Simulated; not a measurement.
**InP: under pressure**

The task, for InP: follow cell and modes under pressure.

Program: an electronic-structure code. Level of theory: DFT LDA, scalar-relativistic, plane waves, PAW. These are calculated values, not measurements.

6 further runs of the same task are left out: 1 that didn't finish, 5 set aside as unsound or not needed.

## Step 1: Starting point

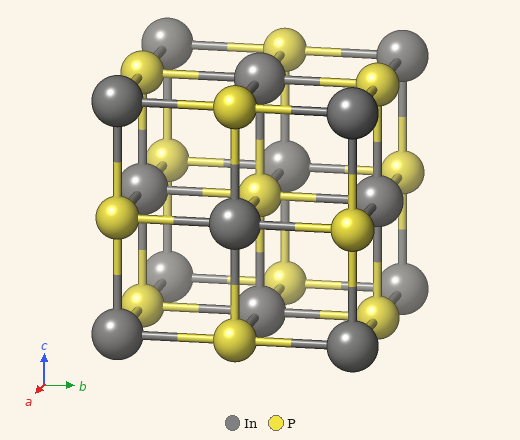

Start, viewed slightly off an axis; indium grey, phosphorus yellow. Atoms on the faces are drawn again on the opposite ones. The cell drawn here is the conventional one.

As a file:

```xyz
2
Lattice="0.0000 2.7096 2.7096 2.7096 0.0000 2.7096 2.7096 2.7096 0.0000" Properties=species:S:1:pos:R:3 pbc="T T T"
In    0.0000    0.0000    0.0000
P     2.7096    2.7096    2.7096
```

It is the result of an earlier relaxation at this level (volume 19.89 Å³/atom; gap on the mesh: none (metal)).

## Step 2: The cell under 40 GPa

At a set pressure the run lowers the enthalpy E + PV, so the energy alone may rise along the way.

The input, input.yaml:

```yaml
crystal:
  lattice:
    - [0.0, 2.7096323612, 2.7096323612]
    - [2.7096323612, 0.0, 2.7096323612]
    - [2.7096323612, 2.7096323612, 0.0]
  atoms:
    - { symbol: In, position: [0.0, 0.0, 0.0] }
    - { symbol: P, position: [0.5, 0.5, 0.5] }
basis:
  ecutwfc: 420
kpoints:
  mp_grid: { grid: [14, 14, 14] }
hamiltonian:
  xc: lda
scf:
  occupations: { method: fermi_dirac, width: 0.15 }
output:
  forces: true
  stress: true
  eigenvalues: true
relax:
  adjacent_minimum: "off"
  f_tol: 0.001
  max_steps: 60
  cell: { stress_tol: 0.02, p_target: 40.0 }
```

On the command line:

```sh
$ dft run input.yaml --threads 1 --pin off --max-ram 3072MiB --backend cpu --events-out ev --progress --plain --runs-dir out
```

Standard output:

```text
Warning: RAYON_NUM_THREADS=1 ignored (pool sized by the plan → 1); use --threads N
Engine: dft, x86_64-unknown-linux-gnu
Pseudopotentials: kind: paw
Pseudopotential: In, paw, valence charge 13, recommended cutoff 420 eV (normal), In.paw
Pseudopotential: P, paw, valence charge 5, recommended cutoff 420 eV (normal), P.paw
Functional definition: SPW92
  exchange = slater_x
  correlation = pw_c
Crystal: 2 atoms, lattice volume = 39.789 Å³
Basis set: ecut = 420 eV, 749 PW (Γ)
Bands: 13, of which v1, the nominal top of the filled ones, is band 9 counted from 1 (8 counted from 0)
Symmetry: 48 space group operations
Space group: Fm-3m (ITA 225), of the structure as read, at distance tolerance 3.4e-5 Å
k-points: 104 of 2744
Non-local potential: In, projectors of the file, l = 0: 2, l = 1: 2, l = 2: 2, l = 3: 2
Non-local potential: P, projectors of the file, l = 0: 2, l = 1: 2, l = 2: 2
PAW form: soft (Blöchl's): semilocal exchange-correlation on the pseudo side does not see the compensation charge
PAW frozen core: In, regenerated for the run's functional, and the local potential with it (the file was generated under x = pbe(κ = 0.804, μ = 0.2195149727645171), c = pbe(β = 0.06672455060314922))
PAW frozen core: P, regenerated for the run's functional, and the local potential with it (the file was generated under x = pbe(κ = 0.804, μ = 0.2195149727645171), c = pbe(β = 0.06672455060314922))
PAW one-centre angular grid: In, 590 points (default); XC on 64 Gauss nodes
PAW one-centre angular grid: P, 110 points (default); XC on 64 Gauss nodes
Initial density: superposition of atomic densities (neutral atoms: chi_scale 0, normalization atom), corrected by the library's trained network
Initial wavefunctions: pseudopotential atomic-orbital guess
Functional: x = slater, c = lda
SCF iter   1: F=—  HF=-6183.248993 eV  |F-HF|=—  |Δ(HF+E_count)|=         —  Δρ=9.64e-3  dr2=3.52e-2  ethr=1.77e-3  ⟨swp⟩=5.7  Hψ=8384  notcnv=0
preconditioner: auto → Kerker (q_TF=auto, 2.390 Å⁻¹)  [metal: Δε(μ)=0.029 eV  Ē_g=14.944 eV  σ=0.150 eV  W_gap=0.05  n_scr=14 (ndim 8)  ℏωp=25.0 eV  f_vac=0.000  D(μ)=0.92/eV (n_scr^D=8)]
SCF iter   2: F=—  HF=-6183.239466 eV  |F-HF|=—  |Δ(HF+E_count)|=   9.53e-3  Δρ=5.53e-3  dr2=1.13e-2  ethr=1.96e-4  ⟨swp⟩=1.2  Hψ=2210  notcnv=0
SCF iter   3: F=—  HF=-6183.235911 eV  |F-HF|=—  |Δ(HF+E_count)|=   3.55e-3  Δρ=1.30e-3  dr2=4.46e-4  ethr=6.28e-5  ⟨swp⟩=2.9  Hψ=2445  notcnv=0
SCF iter   4: F=—  HF=-6183.235765 eV  |F-HF|=—  |Δ(HF+E_count)|=   1.47e-4  Δρ=2.67e-4  dr2=2.46e-5  ethr=2.48e-6  ⟨swp⟩=2.0  Hψ=2248  notcnv=0
SCF iter   5: F=—  HF=-6183.235759 eV  |F-HF|=—  |Δ(HF+E_count)|=   5.43e-6  Δρ=5.56e-5  dr2=8.45e-7  ethr=1.37e-7  ⟨swp⟩=2.6  Hψ=2376  notcnv=0
SCF iter   6: F=-6183.235759 eV  HF=-6183.235759 eV  |F-HF|=9.49e-10  |Δ(HF+E_count)|=   1.93e-7  Δρ=1.15e-5  dr2=3.39e-8  ethr=5.56e-10  ⟨swp⟩=7.7  Hψ=7131  notcnv=0
SCF 1 converged in 6 iterations: F = -6183.235759 eV  dr2 = 3.39e-8
relax step   1: F+E_penalty+E_count = -6183.23575933 eV  Δ(F+E_penalty+E_count) = +0.000e0 eV  max|allowed force component| = 7.889e-31 eV/Å  Δτ_max = 0.0000 Å  P = -0.000 GPa  Ω = 39.789 Å³  (6 SCF iters, dr2 threshold 1.00e-7 eV, accepted)
Crystal: 2 atoms, lattice volume = 34.249 Å³
Basis set: ecut = 420 eV, 645 PW (Γ)
Initial density: handed on by an earlier stage of this run
Initial wavefunctions: those handed on with the density
iter 1 solved again at ethr=2.42e-4 eV; its pass at ethr=3.10e-3 eV (dr2=4.35e-2 eV) is discarded
SCF iter   1: F=—  HF=-6182.967734 eV  |F-HF|=—  |Δ(HF+E_count)|=         —  Δρ=8.63e-3  dr2=4.33e-2  ethr=2.42e-4  ⟨swp⟩=1.5  Hψ=10487  notcnv=0
preconditioner: auto → Kerker (q_TF=auto, 2.451 Å⁻¹)  [metal: Δε(μ)=0.081 eV  Ē_g=15.622 eV  σ=0.150 eV  W_gap=0.13  n_scr=14 (ndim 8)  ℏωp=26.9 eV  f_vac=0.000  D(μ)=0.78/eV (n_scr^D=0)]
SCF iter   2: F=—  HF=-6182.955824 eV  |F-HF|=—  |Δ(HF+E_count)|=   1.19e-2  Δρ=4.58e-3  dr2=1.14e-2  ethr=2.41e-4  ⟨swp⟩=1.2  Hψ=1388  notcnv=0
SCF iter   3: F=—  HF=-6182.952395 eV  |F-HF|=—  |Δ(HF+E_count)|=   3.43e-3  Δρ=8.20e-4  dr2=2.12e-4  ethr=6.32e-5  ⟨swp⟩=2.0  Hψ=1723  notcnv=0
SCF iter   4: F=—  HF=-6182.952378 eV  |F-HF|=—  |Δ(HF+E_count)|=   1.71e-5  Δρ=1.98e-4  dr2=1.36e-5  ethr=1.18e-6  ⟨swp⟩=2.4  Hψ=2161  notcnv=0
SCF iter   5: F=—  HF=-6182.952376 eV  |F-HF|=—  |Δ(HF+E_count)|=   1.39e-6  Δρ=5.11e-5  dr2=1.05e-6  ethr=7.55e-8  ⟨swp⟩=2.1  Hψ=2297  notcnv=0
SCF iter   6: F=-6182.952376 eV  HF=-6182.952376 eV  |F-HF|=6.15e-9  |Δ(HF+E_count)|=   4.59e-8  Δρ=8.51e-6  dr2=1.95e-8  ethr=1.11e-9  ⟨swp⟩=7.3  Hψ=7142  notcnv=0
SCF 2 converged in 6 iterations: F = -6182.952376 eV  dr2 = 1.95e-8
relax step   2: F+E_penalty+E_count = -6182.95237642 eV  Δ(F+E_penalty+E_count) = +2.834e-1 eV  max|allowed force component| = 9.795e-30 eV/Å  Δτ_max = 0.0000 Å  P = +19.000 GPa  Ω = 34.249 Å³  energy of the carried Pulay correction = +1.577e-3 eV  (6 SCF iters, dr2 threshold 2.00e-7 eV, accepted)
Crystal: 2 atoms, lattice volume = 29.701 Å³
Basis set: ecut = 420 eV, 561 PW (Γ)
iter 1 solved again at ethr=2.85e-4 eV; its pass at ethr=3.10e-3 eV (dr2=5.14e-2 eV) is discarded
SCF iter   1: F=—  HF=-6182.025715 eV  |F-HF|=—  |Δ(HF+E_count)|=         —  Δρ=1.05e-2  dr2=5.12e-2  ethr=2.85e-4  ⟨swp⟩=1.0  Hψ=10356  notcnv=0
preconditioner: auto → none  [metal: Δε(μ)=0.126 eV  Ē_g=16.417 eV  σ=0.150 eV  W_gap=0.21  n_scr=8 (ndim 8)  ℏωp=28.9 eV  f_vac=0.000  D(μ)=0.66/eV (n_scr^D=0)]
SCF iter   2: F=—  HF=-6182.006529 eV  |F-HF|=—  |Δ(HF+E_count)|=   1.92e-2  Δρ=3.08e-3  dr2=1.70e-3  ethr=2.85e-4  ⟨swp⟩=2.1  Hψ=2290  notcnv=0
SCF iter   3: F=—  HF=-6182.005968 eV  |F-HF|=—  |Δ(HF+E_count)|=   5.61e-4  Δρ=1.25e-3  dr2=2.74e-4  ethr=9.43e-6  ⟨swp⟩=2.6  Hψ=2407  notcnv=0
SCF iter   4: F=—  HF=-6182.005946 eV  |F-HF|=—  |Δ(HF+E_count)|=   2.20e-5  Δρ=4.24e-4  dr2=3.00e-5  ethr=1.52e-6  ⟨swp⟩=1.0  Hψ=1352  notcnv=0
SCF iter   5: F=—  HF=-6182.005942 eV  |F-HF|=—  |Δ(HF+E_count)|=   4.12e-6  Δρ=4.99e-5  dr2=4.05e-7  ethr=1.67e-7  ⟨swp⟩=2.0  Hψ=2297  notcnv=0
SCF iter   6: F=-6182.005942 eV  HF=-6182.005942 eV  |F-HF|=1.55e-10  |Δ(HF+E_count)|=   1.96e-8  Δρ=3.17e-6  dr2=2.40e-9  ethr=1.11e-9  ⟨swp⟩=5.7  Hψ=6627  notcnv=0
SCF 3 converged in 6 iterations: F = -6182.005942 eV  dr2 = 2.40e-9
relax step   3: F+E_penalty+E_count = -6182.00594192 eV  Δ(F+E_penalty+E_count) = +9.464e-1 eV  max|allowed force component| = 8.546e-31 eV/Å  Δτ_max = 0.0000 Å  P = +51.450 GPa  Ω = 29.701 Å³  energy of the carried Pulay correction = +3.061e-3 eV  (6 SCF iters, dr2 threshold 2.00e-7 eV, accepted)
Crystal: 2 atoms, lattice volume = 31.117 Å³
Basis set: ecut = 420 eV, 609 PW (Γ)
iter 1 solved again at ethr=4.01e-5 eV; its pass at ethr=3.10e-3 eV (dr2=7.23e-3 eV) is discarded
SCF iter   1: F=—  HF=-6182.405428 eV  |F-HF|=—  |Δ(HF+E_count)|=         —  Δρ=3.82e-3  dr2=7.33e-3  ethr=4.01e-5  ⟨swp⟩=1.6  Hψ=10034  notcnv=0
preconditioner: auto → none  [metal: Δε(μ)=0.042 eV  Ē_g=16.313 eV  σ=0.150 eV  W_gap=0.07  n_scr=8 (ndim 8)  ℏωp=28.2 eV  f_vac=0.000  D(μ)=0.72/eV (n_scr^D=0)]
SCF iter   2: F=—  HF=-6182.402736 eV  |F-HF|=—  |Δ(HF+E_count)|=   2.69e-3  Δρ=1.10e-3  dr2=2.42e-4  ethr=4.01e-5  ⟨swp⟩=2.2  Hψ=1916  notcnv=0
SCF iter   3: F=—  HF=-6182.402660 eV  |F-HF|=—  |Δ(HF+E_count)|=   7.63e-5  Δρ=4.58e-4  dr2=3.85e-5  ethr=1.35e-6  ⟨swp⟩=2.5  Hψ=2378  notcnv=0
SCF iter   4: F=—  HF=-6182.402656 eV  |F-HF|=—  |Δ(HF+E_count)|=   3.59e-6  Δρ=1.14e-4  dr2=2.31e-6  ethr=2.14e-7  ⟨swp⟩=1.0  Hψ=1355  notcnv=0
SCF iter   5: F=-6182.402656 eV  HF=-6182.402656 eV  |F-HF|=5.25e-9  |Δ(HF+E_count)|=   3.24e-7  Δρ=8.09e-6  dr2=1.26e-8  ethr=1.11e-9  ⟨swp⟩=7.4  Hψ=7412  notcnv=0
SCF 4 converged in 5 iterations: F = -6182.402656 eV  dr2 = 1.26e-8
relax step   4: F+E_penalty+E_count = -6182.40265614 eV  Δ(F+E_penalty+E_count) = -3.967e-1 eV  max|allowed force component| = 1.183e-30 eV/Å  Δτ_max = 0.0000 Å  P = +38.887 GPa  Ω = 31.117 Å³  energy of the carried Pulay correction = +2.578e-3 eV  (5 SCF iters, dr2 threshold 2.00e-7 eV, accepted)
Crystal: 2 atoms, lattice volume = 30.979 Å³
iter 1 solved again at ethr=2.82e-7 eV; its pass at ethr=3.10e-3 eV (dr2=5.08e-5 eV) is discarded
SCF iter   1: F=—  HF=-6182.368734 eV  |F-HF|=—  |Δ(HF+E_count)|=         —  Δρ=3.47e-4  dr2=6.03e-5  ethr=2.82e-7  ⟨swp⟩=2.3  Hψ=9477  notcnv=0
preconditioner: auto → none  [metal: Δε(μ)=0.086 eV  Ē_g=16.287 eV  σ=0.150 eV  W_gap=0.14  n_scr=8 (ndim 8)  ℏωp=28.3 eV  f_vac=0.000  D(μ)=0.71/eV (n_scr^D=0)]
SCF iter   2: F=—  HF=-6182.368711 eV  |F-HF|=—  |Δ(HF+E_count)|=   2.22e-5  Δρ=9.88e-5  dr2=1.97e-6  ethr=2.82e-7  ⟨swp⟩=2.3  Hψ=2050  notcnv=0
SCF iter   3: F=—  HF=-6182.368711 eV  |F-HF|=—  |Δ(HF+E_count)|=   6.89e-7  Δρ=4.01e-5  dr2=2.99e-7  ethr=1.11e-9  ⟨swp⟩=7.1  Hψ=7301  notcnv=0
SCF iter   4: F=-6182.368711 eV  HF=-6182.368711 eV  |F-HF|=6.84e-9  |Δ(HF+E_count)|=   3.72e-8  Δρ=1.13e-5  dr2=2.22e-8  ethr=1.11e-9  ⟨swp⟩=4.1  Hψ=4156  notcnv=0
SCF 5 converged in 4 iterations: F = -6182.368711 eV  dr2 = 2.22e-8
relax step   5: F+E_penalty+E_count = -6182.36871065 eV  Δ(F+E_penalty+E_count) = +3.395e-2 eV  max|allowed force component| = 1.315e-30 eV/Å  Δτ_max = 0.0000 Å  P = +39.996 GPa  Ω = 30.979 Å³  energy of the carried Pulay correction = +2.624e-3 eV  (4 SCF iters, dr2 threshold 2.00e-7 eV, accepted)
Initial wavefunctions: pseudopotential atomic-orbital guess (no wavefunctions were taken with the density)
iter 1 solved again at ethr=1.15e-6 eV; its pass at ethr=3.10e-3 eV (dr2=2.06e-4 eV) is discarded
SCF iter   1: F=—  HF=-6182.366350 eV  |F-HF|=—  |Δ(HF+E_count)|=         —  Δρ=2.54e-4  dr2=2.49e-6  ethr=1.15e-6  ⟨swp⟩=2.5  Hψ=11883  notcnv=0
preconditioner: auto → none  [metal: Δε(μ)=0.084 eV  Ē_g=16.292 eV  σ=0.150 eV  W_gap=0.14  n_scr=8 (ndim 8)  ℏωp=28.3 eV  f_vac=0.000  D(μ)=0.71/eV (n_scr^D=0)]
SCF iter   2: F=—  HF=-6182.366350 eV  |F-HF|=—  |Δ(HF+E_count)|=   6.87e-7  Δρ=1.23e-4  dr2=6.30e-7  ethr=1.38e-8  ⟨swp⟩=2.0  Hψ=2121  notcnv=0
SCF iter   3: F=—  HF=-6182.366351 eV  |F-HF|=—  |Δ(HF+E_count)|=   1.00e-6  Δρ=2.41e-5  dr2=8.00e-8  ethr=3.50e-9  ⟨swp⟩=2.5  Hψ=2117  notcnv=0
SCF iter   4: F=—  HF=-6182.366351 eV  |F-HF|=—  |Δ(HF+E_count)|=   1.57e-8  Δρ=2.91e-6  dr2=1.54e-9  ethr=4.44e-10  ⟨swp⟩=2.0  Hψ=2305  notcnv=0
SCF iter   5: F=—  HF=-6182.366351 eV  |F-HF|=—  |Δ(HF+E_count)|=  2.71e-10  Δρ=8.42e-7  dr2=6.21e-11  ethr=8.57e-12  ⟨swp⟩=2.4  Hψ=2024  notcnv=0
SCF iter   6: F=-6182.366351 eV  HF=-6182.366351 eV  |F-HF|=0.00e0  |Δ(HF+E_count)|=  1.91e-11  Δρ=4.63e-8  dr2=1.33e-13  ethr=1.00e-12  ⟨swp⟩=6.1  Hψ=7478  notcnv=0
SCF 6 converged in 6 iterations: F = -6182.366351 eV  dr2 = 1.33e-13
relax step   6: F+E_penalty+E_count = -6182.36635133 eV  Δ(F+E_penalty+E_count) = +2.359e-3 eV  max|allowed force component| = 2.564e-30 eV/Å  Δτ_max = 0.0000 Å  P = +39.990 GPa  Ω = 30.979 Å³  stress off target by 9.82e-3 GPa  SCF on the basis re-selected at this cell (its energy is not comparable with the rows above)  (6 SCF iters)
basis re-selected at this cell: Δ(F+E_penalty+E_count) = +2.359e-3 eV, ΔP = -0.006 GPa vs the last step (what re-selecting the basis moved, of the pressure what is left beyond the Pulay correction that the steps carried, after the strain that the cell walked since its last selection, with what the two solves' SCF thresholds leave and, on support functions, any second-order correction that the steps lacked; it is no measure of the basis error at this ecutwfc). The dense FFT grid was sized anew with the basis: this SCF ran on 24×24×24 points, the steps before it on 27×27×27, so part of this shift can come from that change (see relax.cell in the input reference). This SCF's stress stands 9.82e-3 GPa from its target on what of the cell is left free (relax.cell.stress_tol is 2.00e-2 GPa) and its largest allowed force component is 2.56e-30 eV/Å (relax.f_tol is 1.00e-3 eV/Å): within both
SCF converged after 6 iterations
Free energy (F): -6182.366351 eV
Harris-Foulkes:  -6182.366351 eV  (|F-HF|=0.00e0)
Internal energy: -6182.314868 eV  (E = F + TS)
E sigma→0 (E₀):  -6182.340610 eV
Entropy (-TS):   -0.051483 eV (-25.742 meV/atom)
Fermi energy:    14.300855 eV
--- Per-component energies (eV) ---
  E_band       = 61.736703
  E_kinetic    = 326.494025
  E_local      = -991.605617  (includes V_loc(G=0)·N_el)
  E_nonlocal   = 407.811081
  E_hartree    = 400.448109
  E_xc         = -280.234574
  E_vxc        = -169.041883  (∫ρ·V_xc dr)
  E_paw        = -4556.524784  (= ΣΔE_a)
  E_vpaw       = -312.817143  (= ΣTr[D̂ρ^β])
  E_aug_tail   = 0.000029  (compensation charges beyond the density's cutoff)
  E_ewald      = -1489.105025
  E_core_change = 0.401888  (= ΣΔE_core)
  E_smearing   = -0.051483  (= −TS)
  E_closure    = -0.000000  (closes the sum)
  Σ components = -6182.366351   (vs F -6182.366351, Δ=0.00e0)
--- Forces (eV/Å), atoms counted from 1 ---
  atom   1  In    -0.00000000     0.00000000    -0.00000000
  atom   2  P      0.00000000    -0.00000000     0.00000000
  max |Σ_I F_I| component: 3.02e-30 eV/Å
--- Stress (GPa, compression-positive) ---
       39.990183      -0.000000      -0.000000
       -0.000000      39.990183      -0.000000
       -0.000000      -0.000000      39.990183
  P = ⅓ Tr σ = 39.9902 GPa (399.902 kbar)
--- Band table (eV; the first three rows and the last of 104) ---
  k-point 0: bands = ["-0.6476", "-0.6476", "-0.6214", "-0.6017", "-0.6017", "-0.6017", "13.6396", "13.6396", "13.6396", "17.6157", "21.3772", "21.3772", "21.3772"]
  k-point 1: bands = ["-0.6546", "-0.6546", "-0.6083", "-0.5928", "-0.5928", "-0.5285", "13.0332", "13.6647", "13.6647", "18.0596", "20.8435", "21.3982", "21.3982"]
  k-point 2: bands = ["-0.6788", "-0.6788", "-0.6240", "-0.5627", "-0.5627", "-0.2550", "11.7284", "13.7409", "13.7409", "18.5491", "20.5211", "21.0839", "21.0839"]
  k-point 103: bands = ["-1.3349", "-0.6642", "-0.6126", "-0.5052", "-0.2858", "5.1766", "8.1449", "8.2879", "8.9111", "17.2342", "20.2292", "20.3029", "21.9262"]
--- Relaxed structure (5 steps of the walk, 5 accepted, 1 SCFs on fresh bases) ---
  F+E_penalty+E_count = -6182.36635133 eV   max|allowed force component| = 2.564e-30 eV/Å   (the final SCF, on the basis selected at the relaxed cell)
  cell:  # Å, volume = 30.9790 Å³
    - [-2.3343174012235742e-33, 2.4927531715081903, 2.4927531715081903]
    - [2.4927531715081903, -1.1622225057629503e-32, 2.4927531715081903]
    - [2.4927531715081903, 2.4927531715081903, -8.358002437709048e-33]
  atoms:
    - { symbol: In, position: [2.591355081784327e-36, -7.403871662205245e-36, -1.628851765683646e-35] }
    - { symbol: P, position: [0.5, 0.5, 0.5] }
```

It took 21 s on 1 thread of AMD EPYC 7R43 (Zen 3), shared host; peak memory 0.4 GiB.

Step by step:

```
step  energy from step 1 (eV/cell)  largest force component (eV/Å)  pressure (GPa)  volume (Å³)
   1                        0.0000                          0.0000            0.00        39.79
   2                        0.2834                          0.0000           19.00        34.25
   3                        1.2298                          0.0000           51.45        29.70
   4                        0.8331                          0.0000           38.89        31.12
   5                        0.8670                          0.0000           40.00        30.98
   6                        0.8694                          0.0000           39.99        30.98
```

Step 1 is the start. Step 6 repeats the geometry before it on a plane-wave basis chosen anew for that cell, so its energy need not be comparable with the rows above.

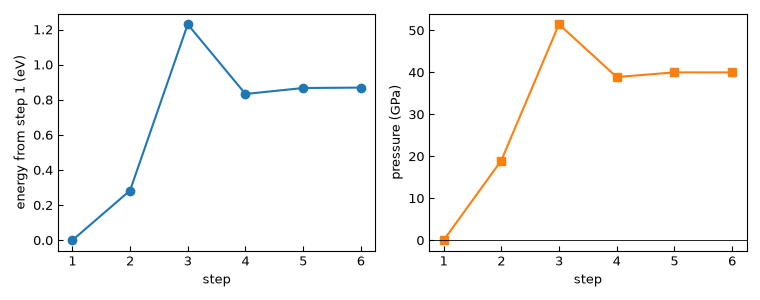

Energy and pressure along the relaxation.

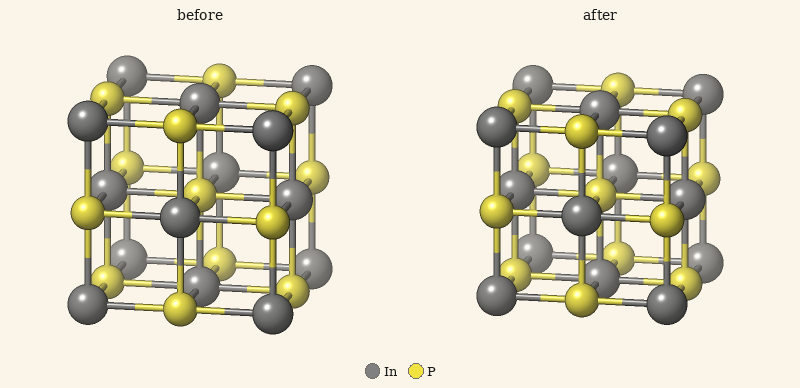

Before and after, at one scale.

Lengths and angles in the start's conventional setting:

«Before» is this run's own start.

|  | before | after | change |
| --- | --- | --- | --- |
| a (Å) | 5.419 | 4.986 | -8.0 % |
| b (Å) | 5.419 | 4.986 | -8.0 % |
| c (Å) | 5.419 | 4.986 | -8.0 % |
| volume (Å³/atom) | 19.89 | 15.49 | -22.1 % |
| shortest distance (Å) | 2.710 | 2.493 | -8.0 % |
| space group (0.01 Å) | Fm-3m | Fm-3m | same |

The run keeps the 48 symmetry operations of the start, so it could not have lowered the symmetry.

(Continued in part 2 of 2.)
